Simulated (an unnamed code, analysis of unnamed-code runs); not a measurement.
# Charge state −1 of Si_Al in AlN (P6_3mc), part 2 of 2

How does the lattice of AlN (P6_3mc) respond to Si_Al at charge −1, and which states lie at the filling edge? The model is a cell of 72 host atoms with 1 Al taken out and 1 Si put in.

unnamed code; plane-wave PAW DFT, PBE; relaxation and single points of a defect supercell at fixed charge in a uniform background.

So far: The starting structure; Relaxing the atoms, PBE.

### 2. Relaxing the atoms, PBE (continued)

Level of this step: plane-wave PAW DFT, PBE; relaxation of all atoms of a defect supercell at fixed charge in a uniform background; PAW set soft_1 (unnamed code).

The steps of the relaxation:

| step | energy less that of the first step (eV) | largest force component (eV/Å) |
| --- | --- | --- |
| 1 | 0.0000 | 1.9513 |
| 2 | -1.4209 | 1.3501 |
| 3 | -2.1593 | 0.4859 |
| 4 | -2.1840 | 0.0487 |
| 5 | -2.1842 | 0.0050 |
| 6 | -2.1842 | 0.0050 |

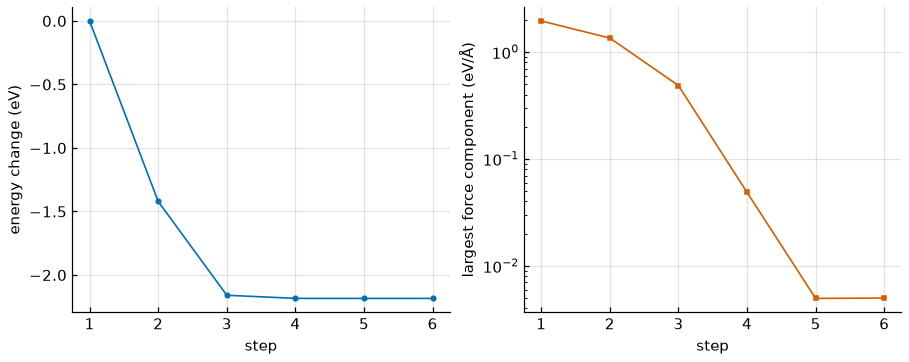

Energy and largest force along the relaxation.

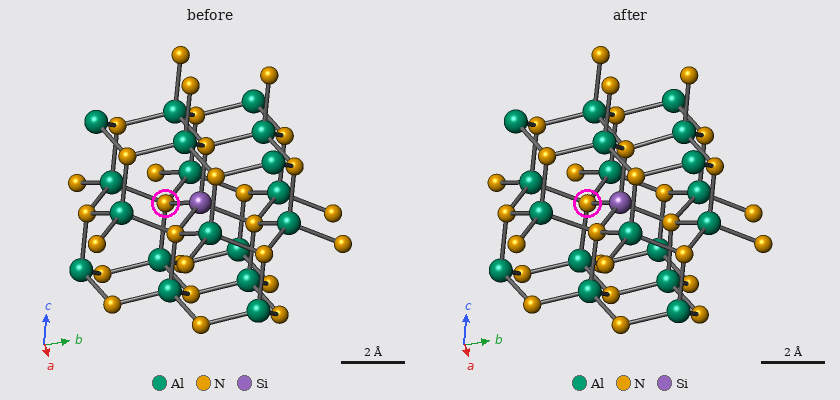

Before and after: the atoms that start within 5 Å of the centre. N11, which moves most, is ringed if it is among them.

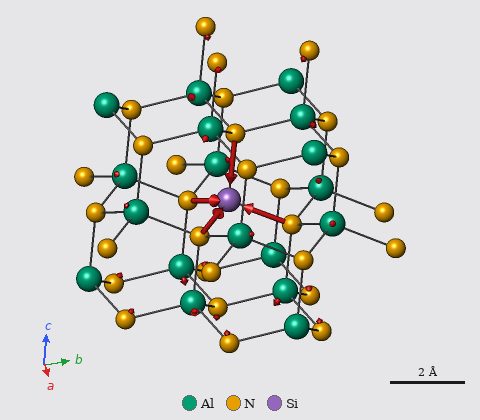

Displacements in the relaxation from the typed sites near the centre, exaggerated, the mean shift taken out; the longest in the cell stands for 0.11 Å.

The atoms that moved most (Å, from the sites as typed, ahead of the random displacement, the mean shift of all atoms taken out):

| atom | dx | dy | dz | length |
| --- | --- | --- | --- | --- |
| N11 | 0.094 | 0.054 | 0.034 | 0.113 |
| N35 | -0.094 | 0.054 | 0.034 | 0.113 |
| N43 | 0.000 | -0.108 | 0.034 | 0.113 |
| N40 | 0.000 | 0.000 | -0.111 | 0.111 |
| Al9 | 0.009 | 0.005 | -0.019 | 0.022 |
| Al41 | 0.000 | -0.011 | -0.019 | 0.022 |
| Al33 | -0.009 | 0.005 | -0.019 | 0.022 |
| Al37 | 0.013 | -0.008 | -0.010 | 0.018 |

The largest force component ends at 0.0050 eV/Å, within the tolerance of 0.01 eV/Å. The energy fell by 2.18 eV, counted from the randomly displaced start.

Neighbours of Si34 at the end:

| atom | distance (Å) |
| --- | --- |
| N11 | 1.790 |
| N43 | 1.790 |
| N35 | 1.790 |
| N40 | 1.798 |
| Al13 | 3.088 |
| Al45 | 3.088 |
| Al37 | 3.088 |
| Al33 | 3.104 |
| Al41 | 3.104 |
| Al9 | 3.104 |
| N36 | 3.122 |
| Al42 | 3.134 |
| Al58 | 3.134 |
| Al66 | 3.134 |
| Al2 | 3.134 |
| Al10 | 3.134 |

### 3. Single point on the relaxed structure

Defect states can disperse in a cell of this size, so the energy is taken again at a 2×2×2 shifted mesh, on the relaxed structure. This run also reports how far each state near the gap is spread.

The sampling is now a 2×2×2 shifted mesh.

Contents of qm1.point/input.yaml:

```yaml
crystal:
  checkpoint: "../qm1.relax_smeared.run"
  host: checkpoint
total_charge: -1
basis:
  ecutwfc: 420
  xc_grid: 2
hamiltonian:
  xc: pbe
  pseudopotentials: { kind: paw, paw: { folder: soft_1 } }
kpoints:
  mp_grid: { grid: [2, 2, 2], shift: [0.5, 0.5, 0.5] }
scf:
  occupations: { method: fermi_dirac, width: 0.01 }
  max_iter: 80
output:
  forces: true
  eigenvalues: true
  charged_corrections:
    epsilon: [4.49, 4.49, 4.72]
    static_epsilon: [8.15, 8.15, 9.65]
    defect_position: [0.444444, 0.555556, 0.499618]
  eigenstates: { localisation: true }
  populations: true
  band_densities: [{ bands: [v1, v1] }, { bands: [c1, c1] }]
  write_density: true
  write_potential: true
  volumetric_format: npy
  elf: true
checkpoint:
  read: "../qm1.relax_smeared.run"
  write: "../qm1.point.run"
  compress: false
  write_wavefunctions: false
  write_every: 100000
```

Launch:

```sh
> dft run input.yaml --threads 4 --pin off --max-ram 7536MiB --backend cpu --events-out ev --progress --plain --runs-dir out
```

Numbers of over 12 decimals in the logs are rounded to 6 here.

What it wrote:

```text
[...]
Warning: the atoms were moved onto the symmetric positions of the space group found under crystal.symmetry.tolerance 1.0e-5 (fractional; [...]
Warning: crystal.symmetry: narrowed to the stabiliser of the k-point mesh — unitary ops 6 → 2; [...]
Warning: checkpoint.read: the run can stay near the saved state's solution: 8 site(s) moved relative to the saved geometry (max |Δs| = 2.221e-6 fractional); [...]
crystal.checkpoint: the structure is that of <dir>, a `relax` run, at its step 6: its result, under pbe at a charge of -1 e; 72 atoms read, 0 with a starting moment; crystal.structure_sha256 for this input is
[...]
Crystal: 72 atoms, lattice volume = 766.132 Å³
Basis set: ecut = 420 eV, 14913 PW (Γ), exchange–correlation on 128×128×144 points (8 copies of the dense FFT grid, shifted against one another)
Bands: 217, of which v1, the nominal top of the filled ones, is band 145 counted from 1 (144 counted from 0)
Symmetry: 2 space group operations
k-points: 3 of 8 (time reversal used)
[...]
SCF iter   7: F=-33356.578240 eV  HF=-33356.578240 eV  |F-HF|=5.54e-9  |Δ(HF+E_count)|=   2.39e-7  Δρ=2.96e-6  dr2=6.12e-8  ethr=3.45e-11  ⟨swp⟩=14.7  Hψ=4317  notcnv=0
SCF 1 converged in 7 iterations: F = -33356.578240 eV  dr2 = 6.12e-8
[...]
SCF converged after 7 iterations
Free energy (F): -33356.578240 eV
[...]
Internal energy: -33356.575070 eV  (E = F + TS)
E sigma→0 (E₀):  -33356.576655 eV
Entropy (-TS):   -0.003170 eV (-0.044 meV/atom)
Fermi energy:    11.972480 eV
[...]
--- Forces (eV/Å), atoms counted from 1 ---
  atom   1  Al    -0.04537200     0.02055018     0.10702196
  atom   2  Al     0.00298757     0.05485928     0.05814167
  [... 8 atoms left out ...]
  atom  11  N     -0.09767896    -0.00382303    -0.12662669
  [... 1 atom left out ...]
  atom  13  Al     0.03188992     0.03500466     0.05963674
  [... 19 atoms left out ...]
  atom  33  Al    -0.03418872     0.01973887     0.15134270
  atom  34  Si     0.04869041    -0.02811142     0.06923031
  atom  35  N      0.10328714    -0.05963286    -0.14396695
  [... 1 atom left out ...]
  atom  37  Al    -0.05745194     0.03316989     0.02548721
  [... 2 atoms left out ...]
  atom  40  N      0.02752145    -0.01588952     0.04650068
  atom  41  Al     0.01559576     0.02455907     0.15200994
  [... 1 atom left out ...]
  atom  43  N     -0.04552864     0.08650397    -0.12662669
  [... 1 atom left out ...]
  atom  45  Al    -0.01436996    -0.04511981     0.05963674
  [... 27 atoms left out ...]
  max |Σ_I F_I| component: 2.97e-4 eV/Å
[...]
F Makov-Payne    = n/a  (the rows are of the electrons' constant alone; dft place-levels tells what screens the charge)
[...]
--- Band table (eV) ---
[...]
[... further k-points left out ...]
--- Löwdin populations: 72 sites ---
  site symbol       q [e]
     0     Al      1.9517
     1     Al      1.9727
  [... 8 atoms left out ...]
    10      N      5.9505
  [... 1 atom left out ...]
    12     Al      1.9555
  [... 19 atoms left out ...]
    32     Al      1.9580
    33     Si      2.7288
    34      N      5.9482
  [... 1 atom left out ...]
    36     Al      1.9568
  [... 2 atoms left out ...]
    39      N      5.9566
    40     Al      1.9571
  [... 1 atom left out ...]
    42      N      5.9505
  [... 1 atom left out ...]
    44     Al      1.9555
  [... 27 atoms left out ...]
  spilling = 0.008155 (of n_electrons = 290.000000)
--- Band densities, each state counted as filled ---
  window                                       electrons  max residual (eV)  cut levels
  bands: [v1, v1]                               2.000000             4.3e-8           0
  bands: [c1, c1]                               2.000000             9.4e-5           0
```

It took 30 s on 4 threads of Arm Neoverse V2, shared host; peak memory 2.4 GiB.

Under PBE at a 2×2×2 shifted mesh the largest force component on this structure is 0.15 eV/Å, so it isn't at rest in these settings.

States next to the filling edge at the first k-point, on the run's own zero (eigenstates.tsv). The participation number counts the atoms that a state is spread over, of 72; bands count from 0.

| spin | band | energy (eV) | occupation | participation | largest share on | share |
| --- | --- | --- | --- | --- | --- | --- |
| both | 138 | 6.381 | 2.00 | 41.7 | N15 | 0.04 |
| both | 139 | 6.397 | 2.00 | 40.0 | N39 | 0.06 |
| both | 140 | 6.563 | 2.00 | 38.8 | N36 | 0.06 |
| both | 141 | 6.582 | 2.00 | 42.2 | N23 | 0.04 |
| both | 142 | 6.638 | 2.00 | 36.2 | N52 | 0.04 |
| both | 143 | 6.742 | 2.00 | 41.6 | N51 | 0.04 |
| both | 144 | 12.005 | 0.08 | 60.9 | Si34 | 0.04 |
| both | 145 | 12.076 | 0.00 | 65.8 | Si34 | 0.03 |
| both | 146 | 12.128 | 0.00 | 65.0 | N11 | 0.03 |
| both | 147 | 12.384 | 0.00 | 64.2 | Si34 | 0.03 |
| both | 148 | 12.408 | 0.00 | 63.4 | Si34 | 0.03 |

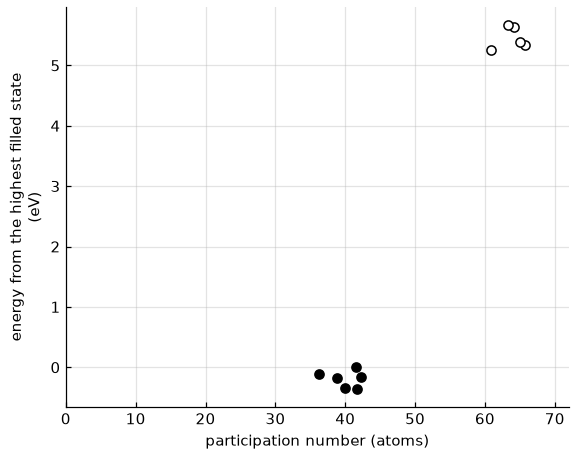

States next to the filling edge at the first k-point: energy against spread. Filled marks are occupied, open marks empty.

Löwdin populations of the atoms near the centre, and their excess over far atoms of the same element, which can also hold differences between inequivalent host sites (the log counts sites from 0):

| atom | distance from the centre (Å) | electrons | excess |
| --- | --- | --- | --- |
| Si34 | 0.01 | 2.729 | - |
| N43 | 1.78 | 5.951 | -0.069 |
| N35 | 1.79 | 5.948 | -0.071 |
| N11 | 1.79 | 5.951 | -0.069 |
| N40 | 1.81 | 5.957 | -0.063 |
| Al45 | 3.09 | 1.955 | 0.002 |
| Al41 | 3.09 | 1.957 | 0.004 |
| Al37 | 3.10 | 1.957 | 0.003 |

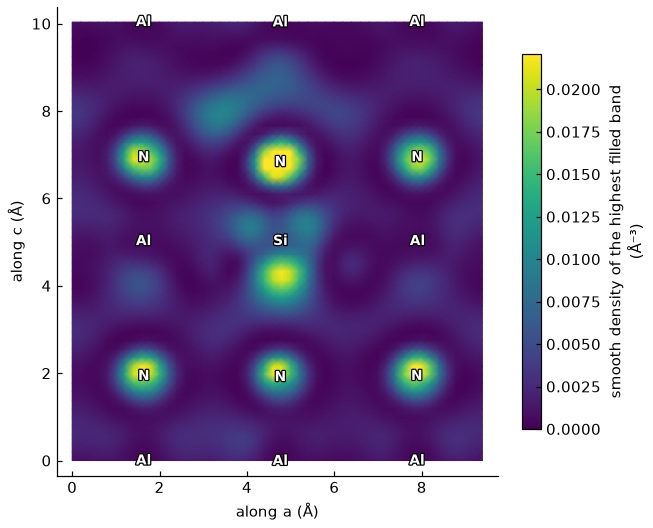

Smooth density of the highest filled band in the ac plane at fractional y = 0.556, through the centre, with atoms of Al and N and Si within 0.45 Å of it.

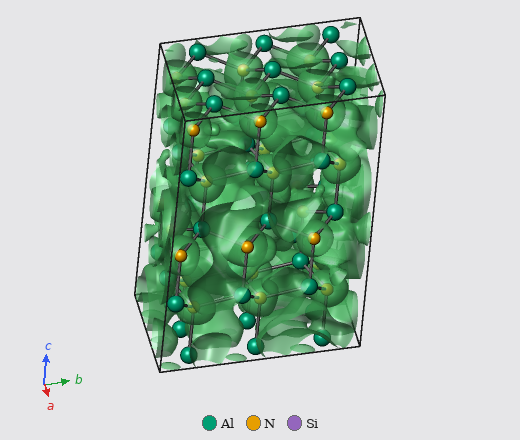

Surface of smooth density of the highest filled band = 0.0023 Å⁻³, which holds about 70 % of the integral of its size.

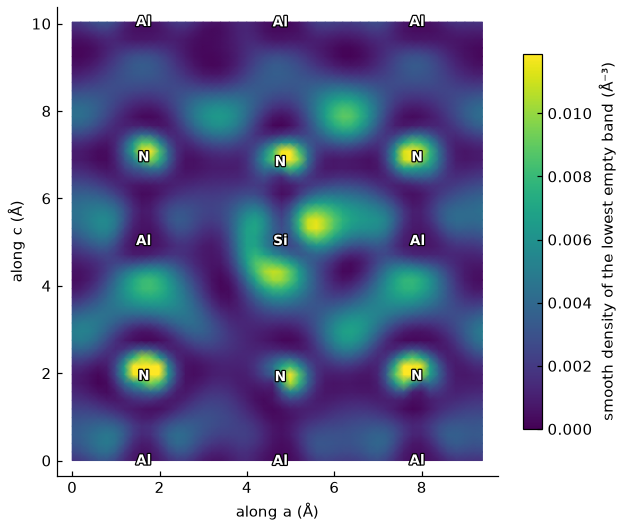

Smooth density of the lowest empty band in the ac plane at fractional y = 0.556, through the centre, with atoms of Al and N and Si within 0.45 Å of it.

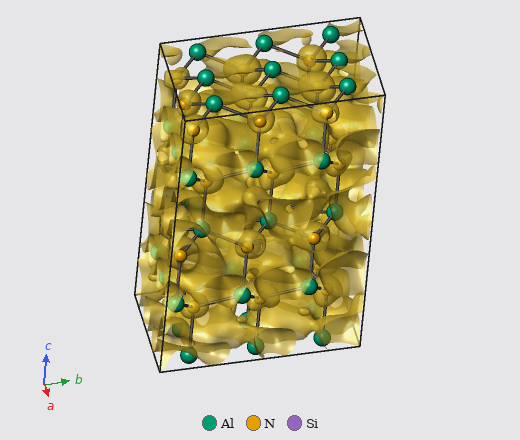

Surface of smooth density of the lowest empty band = 0.0024 Å⁻³, which holds about 70 % of the integral of its size.

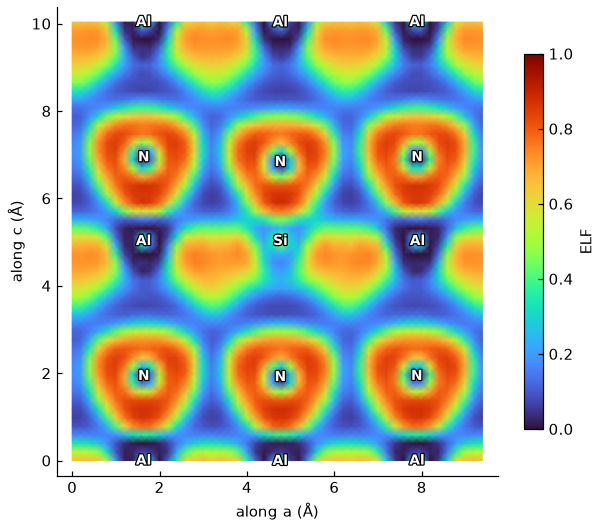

ELF in the ac plane at fractional y = 0.556, through the centre, with atoms of Al and N and Si within 0.45 Å of it. It is the smooth field of the valence electrons, not physical close to the nuclei.

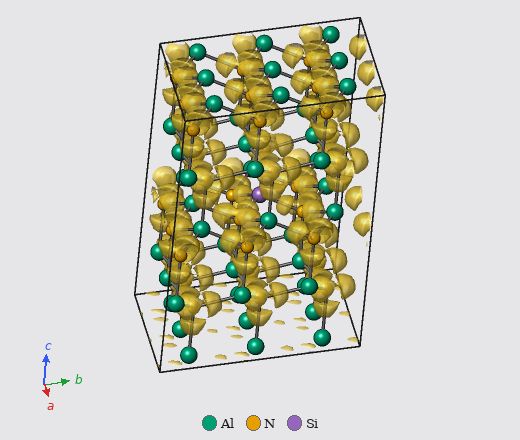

Surface of ELF = 0.82.

From the caveats of place-levels on the PBE run of this state at a 2×2×2 shifted mesh, each cut to its opening words:

- charge −1: how wide its charge is, is not read beside other atoms or cores, and a band state would take no correction
- charge −1: a band-filling correction moves a carrier to the host's band edge, which changes its energy by -0.892 eV
- charge −1: its alignment with the host at atomic sites is doubtful: the mean over the far sites moves by -0.0587 eV from their farther parts to their nearer, more than [...]

### 4. Summary of results

| Item | Value |
| --- | --- |
| charge | −1 |
| total moment | none, the run has no spin polarisation |
| energy gained in the first finished relaxation of this state as set up | 2.18 eV, from the randomly displaced start |
| largest displacement from the ideal sites | 0.11 Å |
| neighbours of Si34 | N 1.79, N 1.79, N 1.79, N 1.80, Al 3.09, Al 3.09, Al 3.09, Al 3.10, Al 3.10, Al 3.10, N 3.12, Al 3.13, Al 3.13, Al 3.13 Å |
| move of Si34 off its site | 0.01 Å |
| states at the filling edge | highest filled above lowest empty |

In words: At charge −1 the cell relaxes by 2.18 eV from its start (a figure that depends in part on that start) in its first finished relaxation; after the last one (PBE) atoms stand up to 0.11 Å from the ideal sites. place-levels (PBE) holds charge −1 at 0 μB (lowest) and 2 μB (0.14 eV over the lowest), and puts (0/−1) at 4.02 eV (with band filling) above the valence top, with a gap of 4.02 eV. The energy fell by 2.184 eV from the randomly displaced start; against the sites as typed, N11 ends farthest off, by 0.11 Å, once the mean shift is taken out. Against a neutral run at the same places, place-levels reads the difference in charge as wide (3.32 Å where it is widest against the cell, wide from 1.41 Å); the carrier so read can be that of either run. Under PBE at a 2×2×2 shifted mesh, the highest filled level lies above the lowest empty one, over k-points or spin channels, under a smearing of 0.01 eV. Under PBE at a 2×2×2 shifted mesh, the place-levels run that reads this state adds a band-filling term of -0.89 eV, which it does where it finds carriers beyond a band edge of the host. Keep in mind: PBE makes the gap too small and tends to spread out bound carriers; force components of up to 0.15 eV/Å remain in a run at the final settings.

[Logs are printed without paths, hosts, clocks, repeated set-up lines and the standing remarks that a program may print on its own settings, such as how far it seeks lower states.]

[Hosts, paths, dates, database ids (printed as entryN), source tags and the programs' standing remarks are cut or masked in the printed files.]

[A defect's name tells the site on which it was built; relaxed atoms can leave that site.]

[For some hosts the program warned that the k-mesh of the response run may be too coarse for force constants and the static dielectric constant; such warnings are not shown here.]
